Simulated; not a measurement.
# Infrared spectrum of AlN from first principles

AlN in the hexagonal space group P6₃mc, a = 3.089 Å and c = 4.943 Å. Zone-centre modes computed with LDA by linear response (a plane-wave cutoff of 420 eV and 9 × 9 × 6 k-points), at the computed lattice constants. Each line is drawn with a width of 6 cm⁻¹, chosen for the plot; the lines are those of transverse modes, and the longitudinal ones of polar modes lie higher.

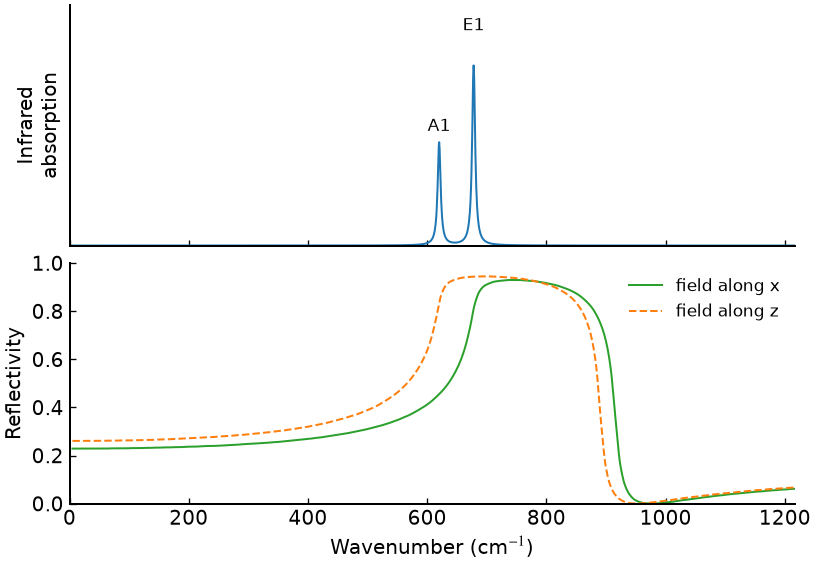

The primitive cell has four atoms, so there are 9 optical modes at the zone centre; they fall on six frequencies. The strongest infrared line is the E1 one at 678.0 cm⁻¹. With the field along x more than 80 % of the light is reflected from about 675 to 880 cm⁻¹: the reststrahlen band. The reflectivity treats each mode as an oscillator whose damping is assumed to be 2 % of its frequency.

The run (DFPT phonons, LDA, AlN, 4 atoms, k-mesh 9×9×6, cutoff 420 eV) took 45 s on 2 threads of Arm Neoverse V2, shared host.
